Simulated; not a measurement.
# GaP (F-43m): phonons and vibrational spectra, part 3 of 3

How does GaP (F-43m) vibrate, and is this structure a minimum?

DFT PBE, scalar-relativistic, plane waves, PAW; PAW set soft_1.

So far, gap on the k-mesh (eV): 1.58 in steps 2, 3, 4 and 6. Also highest frequency on the path or at a solved wavevector (cm⁻¹): step 7 (response at finite wavevector) 379. The relaxed cell has a = 5.507 Å (conventional setting).

**8. Finite displacements in a supercell**

Finite displacements in a 2×2×2 supercell give force constants from forces alone. They are exact at the wavevectors that the supercell holds, where they check the linear-response result.

Input file input.yaml:

```yaml
crystal:
  lattice:
    - [0.0, 2.7532599317, 2.7532599317]
    - [2.7532599317, 0.0, 2.7532599317]
    - [2.7532599317, 2.7532599317, 0.0]
  atoms:
    - { symbol: Ga, position: [0.0, 0.0, 0.0] }
    - { symbol: P, position: [0.25, 0.25, 0.25] }
kpoints:
  mp_grid: { grid: [12, 12, 12] }
hamiltonian:
  xc: pbe
  pseudopotentials: { kind: paw, paw: { folder: soft_1 } }
scf:
  occupations: { method: fixed }
output:
  eigenvalues: true
phonons:
  method: fd
  supercell: [2, 2, 2]
  temperatures: { t_max: 1000, t_step: 50 }
  qpath:
    path:
      - [[0.0, 0.0, 0.0], [-0.5, -0.5, 0.0], [-0.375, -0.375, 0.25]]
      - [[-0.375, 0.0, 0.375], [0.0, 0.0, 0.0], [0.0, 0.0, 0.5], [-0.5, -0.25, 0.25], [-0.5, -0.5, 0.0]]
    npoints: 10
  non_analytic_term:
    high_frequency_dielectric_tensor: [[10.619, 0.0, 0.0], [0.0, 10.619, 0.0], [0.0, 0.0, 10.619]]
    born_effective_charges:
      - { species: Ga, tensor: [[2.1961, 0.0, 0.0], [0.0, 2.1961, 0.0], [0.0, 0.0, 2.1961]] }
      - { species: P, tensor: [[-2.1961, 0.0, 0.0], [0.0, -2.1961, 0.0], [0.0, 0.0, -2.1961]] }
    source: "zone-centre run at this cell"
```

Launch:

```sh
$ dft run input.yaml --threads 4 --pin off --max-ram 10240MiB --backend cpu --events-out ev --progress --plain --runs-dir out
```

Numbers of over 12 decimals in the logs are rounded to 6 here.

The log of the run:

```text
[...]
Crystal: 16 atoms, lattice volume = 333.935 Å³
Basis set: ecut = 420 eV, 6423 PW (Γ), exchange–correlation on 108×108×108 points (8 copies of the dense FFT grid, shifted against one another)
Bands: 88, of which v1, the nominal top of the filled ones, is band 72 counted from 1 (71 counted from 0)
Symmetry: 192 space group operations
k-points: 16 of 216 (time reversal used)
[...]
SCF iter   1: F=—  HF=-36316.519524 eV  |F-HF|=—  |Δ(HF+E_count)|=         —  Δρ=8.10e-8  dr2=1.20e-11  ethr=1.00e-12  ⟨swp⟩=3.0  Hψ=3606  notcnv=0
[...]
SCF iter   2: F=-36316.519524 eV  HF=-36316.519524 eV  |F-HF|=0.00e0  |Δ(HF+E_count)|=  1.46e-11  Δρ=1.86e-8  dr2=1.11e-12  ethr=1.00e-12  ⟨swp⟩=3.6  Hψ=3954  notcnv=0
SCF 1 converged in 2 iterations: F = -36316.519524 eV  dr2 = 1.11e-12
[...]
Symmetry: 4 space group operations
k-points: 46 of 216 (time reversal used)
[...]
SCF iter   8: F=-36316.519492 eV  HF=-36316.519492 eV  |F-HF|=0.00e0  |Δ(HF+E_count)|=  7.28e-12  Δρ=3.06e-8  dr2=2.70e-12  ethr=1.00e-12  ⟨swp⟩=7.2  Hψ=19107  notcnv=0
SCF 2 converged in 8 iterations: F = -36316.519492 eV  dr2 = 2.70e-12
[...]
SCF iter   8: F=-36316.519488 eV  HF=-36316.519488 eV  |F-HF|=1.46e-11  |Δ(HF+E_count)|=  1.46e-11  Δρ=1.07e-8  dr2=4.67e-13  ethr=1.00e-12  ⟨swp⟩=7.1  Hψ=16846  notcnv=0
SCF 3 converged in 8 iterations: F = -36316.519488 eV  dr2 = 4.67e-13
[...]
SCF converged after 2 iterations
Free energy (F): -36316.519524 eV
[...]
Internal energy: -36316.519524 eV  (E = F + TS)
E sigma→0 (E₀):  -36316.519524 eV
Fermi energy:    6.690326 eV
[...]
--- Band table (eV; the first three rows and the last of 16) ---
  k-point 0: bands = [... 68 lower, 5.6166, 6.6903, 6.6903, 6.6903, 8.2684, 8.2731, 8.2731, 8.2731, ... 12 higher]
  k-point 1: bands = [... 68 lower, 5.6689, 5.7805, 6.5856, 6.5856, 8.3299, 8.5166, 8.5166, 8.5166, ... 12 higher]
  k-point 2: bands = [... 68 lower, 5.8212, 5.8212, 6.3369, 6.3369, 8.4949, 8.7831, 8.7831, 8.7831, ... 12 higher]
  k-point 15: bands = [... 68 lower, 5.2982, 5.2982, 5.6057, 5.6057, 9.4379, 9.4379, 9.9646, 9.9646, ... 12 higher]
--- Phonons: 2 displaced members + reference (amplitude 0.0025 Å, Σ member SCF iterations 16) ---
  symmetry images taken by strict's conditions (phonons.symmetry_images: auto; settled by no image being taken that strict refuses)
  ASR residual: 3.289e-4 → 0.000e0 eV/Å²; symmetrization residual: 1.288e-5 eV/Å²
  largest component of a force at the reference: 1.6e-16 eV/Å
  ASR residual per site (eV/Å²): 3.29e-4 7.54e-6
  Γ frequencies (cm⁻¹): 0.00 0.00 0.00 344.61 344.61 344.61
[...]
```

It took 38 s on 4 threads of Intel Xeon Platinum 8488C (Sapphire Rapids), shared host; peak memory 1.5 GiB; 2.5 min of CPU time.

Numbers from this step:

| Quantity | Value |
| --- | --- |
| atoms in the supercell | 16 |
| sum-rule residual before enforcement | 3.29e-4 eV/Å² |

Interpolated from a 2×2×2 supercell, rough between the solved points, with the LO-TO term (at Γ the limit along the path; where Γ stands inside the path, tables give the limit on arrival). The phonon branches at the labelled points (cm⁻¹):

| point | branch 1 | branch 2 | branch 3 | branch 4 | branch 5 | branch 6 |
| --- | --- | --- | --- | --- | --- | --- |
| Γ | 0 | 0 | 0 | 345 | 345 | 379 |
| X | 102 | 102 | 241 | 341 | 341 | 349 |
| U | 97 | 149 | 218 | 332 | 341 | 355 |
| jump to K | 97 | 149 | 218 | 332 | 341 | 355 |
| Γ | 0 | 0 | 0 | 345 | 345 | 379 |
| L | 80 | 80 | 224 | 342 | 342 | 352 |
| W | 118 | 151 | 211 | 329 | 344 | 354 |
| X | 102 | 102 | 241 | 341 | 341 | 349 |

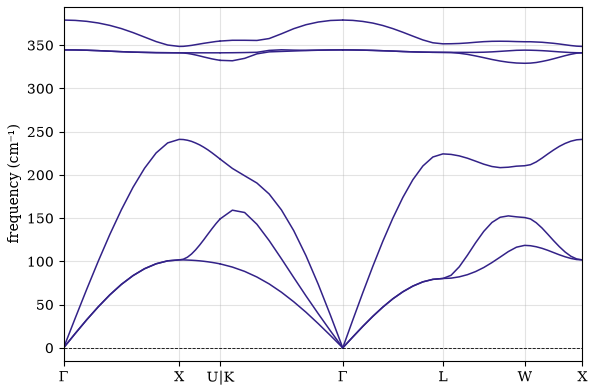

Phonon branches along the path.

The phonon density of states has structure finer than the step of the table below, so its rows give means over 20 cm⁻¹, whole bins alone (the curve runs from 2.5 to 378 cm⁻¹). Peaks (cm⁻¹: height): 342.5: 0.305, 352.5: 0.0977.

Tetrahedra on a 20×20×20 mesh, mean over bins of 5 cm-1. Interpolated from a 2×2×2 supercell, rough between the solved points. The phonon density of states by wavenumber; means over each step:

| wavenumber (cm⁻¹) | phonon density of states (1/cm⁻¹/cell) |
| --- | --- |
| 20 | 7.6e-4 |
| 40 | 0.00329 |
| 60 | 0.00918 |
| 80 | 0.0265 |
| 100 | 0.0311 |
| 120 | 0.0154 |
| 140 | 0.0149 |
| 160 | 0.00744 |
| 180 | 0.00601 |
| 200 | 0.0176 |
| 220 | 0.0163 |
| 240 | 0.00148 |
| 260 | 0 |
| 280 | 0 |
| 300 | 0 |
| 320 | 0.00276 |
| 340 | 0.103 |
| 360 | 0.0395 |

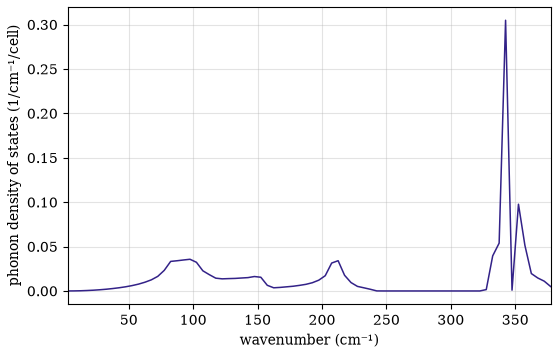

Phonon density of states against wavenumber.

At Γ the two methods differ by at most 0.0 cm⁻¹.

**9. What came out**

* space group after relaxation (within 0.01 Å): F-43m
* volume per atom: 20.9 Å³
* gap on the k-mesh: 1.58 eV
* highest optical mode at the zone centre (no LO-TO term): 345 cm⁻¹
* top of the zone-centre spectrum with the field: 379 cm⁻¹
* lowest optical zone-centre mode: 345 cm⁻¹
* mean high-frequency dielectric constant: 10.6
* mean static dielectric constant: 12.9
* largest Born charge (third of the trace): 2.20 e
* lowest mode on the q mesh (acoustic modes at Γ apart): 65.9 cm⁻¹
* highest frequency on the path or at a solved wavevector: 379 cm⁻¹
* zero-point energy per atom: 44.4 meV
* heat capacity at 300 K: 22.0 J/(mol atoms K)
* vibrational entropy at 300 K: 26.8 J/(mol atoms K)
* Debye temperature (second moment): 491 K
* imaginary modes on the 4×4×4 q mesh: none

**Reading.** The structure is a minimum as far as tested: no mode is imaginary at the 8 irreducible wavevectors of the 4×4×4 mesh, and the softest away from the acoustic zeros lies at 66 cm⁻¹. Without the field, the optical modes at Γ form one degenerate level at 345 cm⁻¹. The highest mode in this list at Γ, 344.6 cm⁻¹, has its largest share on P (69 % of the kinetic energy). With the macroscopic field of the longitudinal modes the top of the zone-centre spectrum lies at 379 cm⁻¹, against 345 cm⁻¹ without it. Lattice motion raises the mean dielectric constant from 10.62 to 12.85. The strongest infrared line is at 345 cm⁻¹. On the path and the mesh, the widest gap between branches runs from 241 to 311 cm⁻¹. Finite displacements and linear response differ by 0.0 cm⁻¹ in the highest zone-centre mode. With the field response the log warns that the k mesh is coarse for the force constants too, so the frequencies may not be converged. The program warns that the interpolation holds no quadrupole term, so branches close to Γ can be off in this crystal. These are harmonic frequencies at zero temperature: anharmonic shifts, linewidths and thermal expansion are left out.

[Logs are printed without paths, hosts, clocks, repeated set-up lines and the standing remarks that a program may print on its own settings, such as how far it seeks lower states.]

[Hosts, paths, dates, database ids (printed as entryN), source tags and the programs' standing remarks are cut or masked in the printed files.]
